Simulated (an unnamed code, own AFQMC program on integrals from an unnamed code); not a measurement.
# CH₂Ge (singlet): AFQMC on the coupled-cluster ladder at distance Ge1–C2 = 3.970 Å, cc-pVDZ, part 2 of 2

unnamed code, Gaussian basis, and an in-house AFQMC program on its integrals; all values are calculated; cc-pVDZ, frozen cores.

### 12 CCSD(T) on UHF

Contents of in.yaml:

```yaml
crystal:
  periodic: [false, false, false]
  atoms:
    - {symbol: Ge, position_ang: [0.000000, 0.000000, 3.275299]}
    - {symbol: C, position_ang: [0.000000, 0.000000, -0.694702]}
    - {symbol: H, position_ang: [0.000000, -0.912198, -1.290298]}
    - {symbol: H, position_ang: [0.000000, 0.912198, -1.290298]}
basis:
  gaussian: {orbitals: cc-pVDZ}
magnetization: {spin_polarized: true, initial_magnetization: 0}
correlation: {method: ccsd_t, electrons: outside_noble_gas, hamiltonian_folder: ham}
```

Started as:

```sh
$ dft run in.yaml --threads 1 --pin off --events-out ev --progress --plain --max-ram 1382MiB
```

Standard output, shortened:

```text
Functional definition: HF
  name "HF"
  cite "Fock, Z. Phys. 61, 126 (1930) doi:10.1007/BF01340294"
  parent pbe
[...]
550 factors; integrals over basis functions are off by at most 5.6e-4 eV
[...]
mean field -57530.68142879 eV, -2114.2135468115 hartree, gradient 2.0e-6 eV, S^2 2.020473; 36 other end points of the search recorded, 0 dependent functions left out
determinant -57530.68142879 eV, -2114.2135468115 hartree, with singles and doubles -57535.30389171 eV, -2114.3834191906 hartree
determinant -57530.67965822 eV, -2114.2134817444 hartree, with singles and doubles -57535.32004653 eV, -2114.3840128693 hartree
determinant -57530.67664547 eV, -2114.2133710278 hartree, with singles and doubles -57535.31724963 eV, -2114.3839100851 hartree
determinant -57529.86047007 eV, -2114.1833771352 hartree, with singles and doubles -57534.69852368 eV, -2114.3611723258 hartree
[...]
determinant -57527.86424872 eV, -2114.1100173537 hartree, with singles and doubles -57533.56731236 eV, -2114.3196010766 hartree
determinant -57530.68142879 eV, -2114.2135468115 hartree, with singles and doubles -57535.30396001 eV, -2114.3834217005 hartree
determinant -57530.67965822 eV, -2114.2134817444 hartree, with singles and doubles -57535.32072665 eV, -2114.3840378633 hartree
determinant -57530.67664547 eV, -2114.2133710278 hartree, with singles and doubles -57535.31794850 eV, -2114.3839357683 hartree
15 core orbitals not correlated: weight in the atoms' cores, before any rotation towards them, 1.000 or more for the frozen orbitals, at most 0.000 for the correlated occupied ones
reference -57530.67965822 eV, -2114.2134817444 hartree; 5, 5 occupied and 31, 31 virtual orbitals, 550 factors
second order -3.65232876 eV of doubles, -0.00000000 eV of singles
cycle   1  -4.64107156 eV  change   -3.1e-6 eV  update   4.7e-6
perturbative correction -0.07233129 eV, -0.0026581259 hartree
Total energy: -57535.39306107 eV, -2114.3866961043 hartree
```

It took 26 s on 1 thread of Intel Xeon Platinum 8488C (Sapphire Rapids), shared host.

From the report: ⟨S²⟩ of the determinant 1.998 (pure singlet: 0.00); correlation -4.7134 eV; T1 0.012; largest double amplitude 0.07. The determinant is far from a pure spin state, so its energy mixes those of several spin states (harmless only where they are near-degenerate, as at dissociation).

This run also writes the integrals to the folder ham.

### 13 CCSDT(Q) on UHF

Changes to in.yaml since step 12:

```diff
@@ -10,2 +10,2 @@
 magnetization: {spin_polarized: true, initial_magnetization: 0}
-correlation: {method: ccsd_t, electrons: outside_noble_gas, hamiltonian_folder: ham}
+correlation: {method: ccsdt_q, electrons: outside_noble_gas}
```

The command is unchanged.

Standard output, shortened:

```text
Functional definition: HF
  name "HF"
  cite "Fock, Z. Phys. 61, 126 (1930) doi:10.1007/BF01340294"
  parent pbe
[...]
936 factors; integrals over basis functions are off by at most 2.2e-7 eV
[...]
mean field -57530.68145078 eV, -2114.2135476198 hartree, gradient 1.2e-10 eV, S^2 2.020473; 36 other end points of the search recorded, 0 dependent functions left out
determinant -57530.68145078 eV, -2114.2135476198 hartree, with singles and doubles -57535.30390366 eV, -2114.3834196297 hartree
determinant -57530.67967859 eV, -2114.2134824929 hartree, with singles and doubles -57535.32005520 eV, -2114.3840131881 hartree
determinant -57530.67666626 eV, -2114.2133717917 hartree, with singles and doubles -57535.31725855 eV, -2114.3839104129 hartree
determinant -57529.86052514 eV, -2114.1833791587 hartree, with singles and doubles -57534.69857107 eV, -2114.3611740675 hartree
[...]
determinant -57530.68145078 eV, -2114.2135476198 hartree, with singles and doubles -57535.30397185 eV, -2114.3834221357 hartree
determinant -57530.67967859 eV, -2114.2134824929 hartree, with singles and doubles -57535.32073465 eV, -2114.3840381571 hartree
determinant -57530.67666626 eV, -2114.2133717917 hartree, with singles and doubles -57535.31795676 eV, -2114.3839360719 hartree
15 core orbitals not correlated: weight in the atoms' cores, before any rotation towards them, 1.000 or more for the frozen orbitals, at most 0.000 for the correlated occupied ones
reference -57530.67967859 eV, -2114.2134824929 hartree; 5, 5 occupied and 31, 31 virtual orbitals, 936 factors
second order -3.65233129 eV of doubles, -0.00000000 eV of singles
cycle   1  -4.36193550 eV  change   -7.1e-1 eV  update   6.7e-2
[...]
cycle  99  -4.74386988 eV  change   -3.1e-7 eV  update   2.7e-7
perturbative correction -0.00747216 eV, -0.0002745969 hartree
Total energy: -57535.43102063 eV, -2114.3880910924 hartree
```

It took 62 s on 1 thread of Intel Xeon Platinum 8488C (Sapphire Rapids), shared host; peak memory 0.26 GiB.

From the report: ⟨S²⟩ of the determinant 1.998 (pure singlet: 0.00); correlation -4.7513 eV; T1 0.018; largest double amplitude 0.13. The determinant is far from a pure spin state, so its energy mixes those of several spin states (harmless only where they are near-degenerate, as at dissociation).

### 14 Phaseless AFQMC, CISD trial on UHF

It reads the integrals that the CCSD(T) run on this determinant wrote.

Started as:

```sh
$ afqmc ham --method phaseless --trial cisd --walkers 60 --populations 1 --least-time 40 --time-step 0.005 --steps-per-block 50 --equilibration-blocks 40 --max-blocks 300 --target-error 0.00076 --factor-cut 1e-05 --start spin_pure --seed 2137 --release-times 0.24,0.51,0.99,1.62,2.4 --release-step 0.03 --release-every 4 --taylor-order 6
```

Standard output:

```text
orbitals 36  electrons 5 5  factors 249 of 550
reference energy -2114.21348174 Eh
CCSD correlation -0.17055620 Eh in 21 cycles, weight of the determinant in the CISD state 0.9013
energy of the start -2114.375880 Eh
 block  time / (1/Eh)  mean weight  energy / Eh
     1     0.250  0.9997  -2114.378407
     2     0.500  1.0003  -2114.379930
     3     0.750  0.9974  -2114.382247
     4     1.000  1.0000  -2114.383664
     5     1.250  0.9990  -2114.386699
     6     1.500  1.0009  -2114.384920
     7     1.750  0.9991  -2114.385210
     8     2.000  0.9995  -2114.385599
     9     2.250  0.9990  -2114.388475
    10     2.500  0.9992  -2114.390966
    11     2.750  0.9998  -2114.395836
    16     4.000  0.9998  -2114.388145
    21     5.250  0.9999  -2114.393268
    26     6.500  1.0000  -2114.391984
    31     7.750  0.9996  -2114.390534
    36     9.000  1.0016  -2114.388946
    41    10.250  1.0013  -2114.386180
    46    11.500  0.9991  -2114.388623
    51    12.750  1.0006  -2114.396994
    56    14.000  0.9991  -2114.387047
    61    15.250  0.9996  -2114.387537
    66    16.500  0.9991  -2114.387526
    71    17.750  1.0013  -2114.388654
    76    19.000  1.0012  -2114.387972
    81    20.250  0.9983  -2114.387587
    86    21.500  1.0000  -2114.391306
    91    22.750  0.9998  -2114.388081
    96    24.000  1.0008  -2114.392266
   101    25.250  1.0001  -2114.387303
   106    26.500  0.9988  -2114.388646
   111    27.750  1.0009  -2114.389285
   116    29.000  0.9995  -2114.387655
   121    30.250  1.0029  -2114.392452
   126    31.500  0.9987  -2114.389296
   131    32.750  1.0016  -2114.391315
   136    34.000  0.9990  -2114.384980
   141    35.250  1.0007  -2114.388870
   146    36.500  0.9976  -2114.389890
   151    37.750  0.9999  -2114.390202
   156    39.000  1.0001  -2114.388367
   161    40.250  1.0011  -2114.386648
   166    41.500  1.0019  -2114.384466
   171    42.750  0.9996  -2114.387837
   176    44.000  1.0015  -2114.392108
   181    45.250  0.9991  -2114.387745
   186    46.500  1.0024  -2114.391985
   191    47.750  1.0000  -2114.387647
   196    49.000  1.0005  -2114.387229
blocks merged  error / Eh  count
     1  0.000200  160
     2  0.000238  80
     4  0.000270  40
     8  0.000243  20
    16  0.000242  10
released: time / (1/Eh)  energy / Eh  error  mean overlap
  0.24  -2114.388811  0.000337  1.0021
  0.51  -2114.389420  0.000473  0.9738
  0.99  -2114.389762  0.000543  0.9698
  1.62  -2114.388877  0.000467  0.9660
  2.40  -2114.389789  0.000529  0.9692
energy -2114.388784 +/- 0.000270 Eh
```

Energy -57535.4499 ± 0.0073 eV. Caveats: constraint bias not in the error.

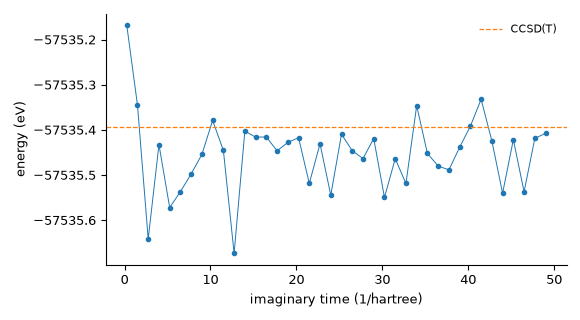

Block energies along the walk.

### 15 AFQMC on the ladder

On the UHF determinant, counted from CCSDT(Q) (a yardstick, not exact):

| level | energy (eV) | from CCSDT(Q) (kcal/mol) | statistical error (kcal/mol) |
| --- | --- | --- | --- |
| HF | -57530.6797 | +109.57 |  |
| MP2 | -57534.3320 | +25.34 |  |
| CCSD | -57535.3207 | +2.54 |  |
| CCSD(T) | -57535.3931 | +0.88 |  |
| CCSDT(Q) | -57535.4310 | 0.00 |  |
| Phaseless AFQMC, CISD trial, step 0.005, 60 walkers | -57535.4499 | -0.44 | 0.17 |

The functionals' totals stand on their own zeros and serve differences with other points: PBE -57570.167 eV; r2SCAN -57579.434 eV; PBE0 -57571.901 eV; B3LYP -57581.753 eV; wB97M-V -57576.538 eV; B2PLYP -57567.849 eV.

### 16 Outcome

What follows sums up all 2 parts.

```
                                        quantity                  value
                    CCSD(T) on UHF from CCSDT(Q)         +0.88 kcal/mol
Phaseless AFQMC, CISD trial on UHF from CCSDT(Q)  -0.44 ± 0.17 kcal/mol
```

What this shows: On UHF the phaseless walk with the CISD trial lies -0.44 kcal/mol from CCSDT(Q), within three error bars. Error bars are statistical and leave out the constraint, the time step and what remains of the start.
